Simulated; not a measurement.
BN

Input file:

```
crystal:
  lattice:
    - [1.1865930491, 0.8112590834, 2.981567551]
    - [-1.2958674999, 0.8112590834, 3.0270586406]
    - [-0.0546372254, -1.3386148159, 2.9360764614]
  atoms:
    - { symbol: B, position: [3.84556e-05, 3.84556e-05, 3.84556e-05] }
    - { symbol: "N", position: [0.3323945444, 0.3323945444, 0.3323945444] }
basis:
  ecutwfc: 520.0
kpoints:
  mp_grid: { grid: [12, 12, 12] }
hamiltonian:
  xc: lda
  dispersion: d3bj
scf:
  occupations: { method: gaussian, width: 0.05 }
output:
  forces: true
  stress: true
  eigenvalues: true
  write_density: true
  write_potential: true
  elf: true
  volumetric_format: npy
```

Launched as:

```sh
dft run input.yaml --threads 1 --pin off --max-ram 2048MiB --backend cpu --events-out ev --progress --plain --runs-dir out
```

Below, planes, directions and counts refer to the conventional cell (a = 2.48 Å, b = 2.48 Å, c = 3.23 Å, α = 88.07°, β = 69.45°, γ = 60.03°).

Space group P1; a structure from a database of computed crystals, not necessarily the ambient phase; changed on purpose from its base cell (engineering shear strain xz -0.0733, engineering shear strain yz +0.0000).

Theory: DFT LDA+D3(BJ), scalar-relativistic, plane waves, PAW.

Core electrons are frozen (PAW), and the valence fields are smoothed inside the atomic spheres.

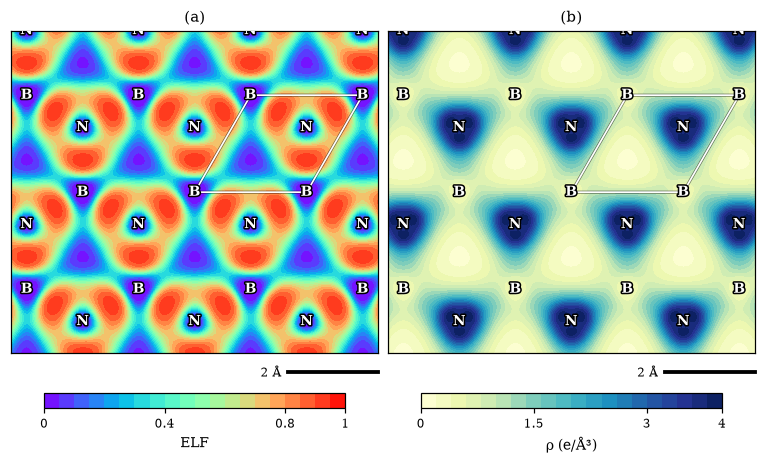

Figure 1. (a) electron localisation function; (b) valence electron density on the (001) plane of the conventional cell.

Question: What does the map show?

Answer: The section cuts through B and N sites.
B–N (1.43 Å): the density is about 1.8 e/Å³ at the midpoint; the ELF peaks at about 0.95 between the atoms (a polar covalent bond).
Between the atoms the lowest density in this plane is 0.15 e/Å³.

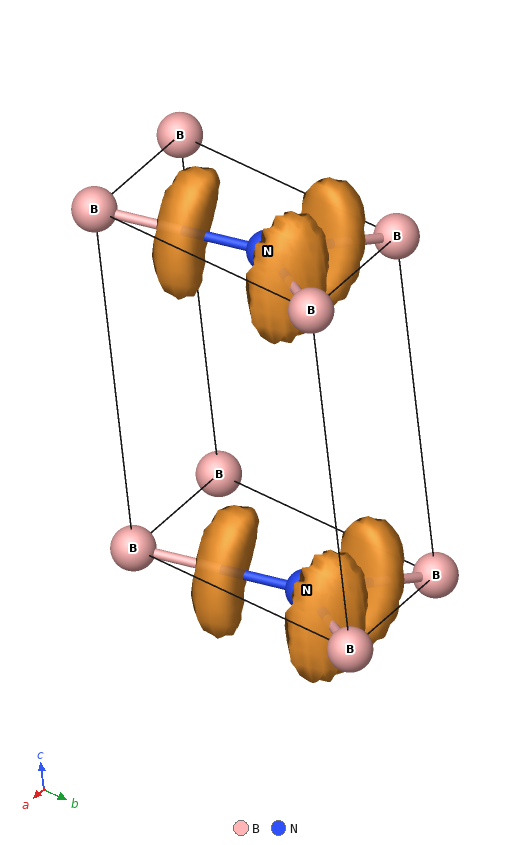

Figure 2. Isosurface of the electron localisation function at 0.85 (orange), seen slightly off an axis. Core shells and regions of very low density are left out. Sticks mark near contacts.

Question: Where are the electrons localised?

Answer: The ELF exceeds this value in three regions between bonded B–N atoms (shared pairs), counted in one cell of 2 atoms. Any copies at cell faces, edges or corners count once.

Question: Does the calculation give a band gap?

Answer: It is gapped, with a Kohn–Sham gap of 3.3 eV on the k-point mesh, an upper bound to the gap of this method.

Timing: the LDA+D3(BJ) single point behind this (2 atoms in its input) took 37 s of wall time on one thread of AMD EPYC 7R43 (Zen 3), with a peak memory of 0.55 GiB. The host was shared, and the program was a development build.
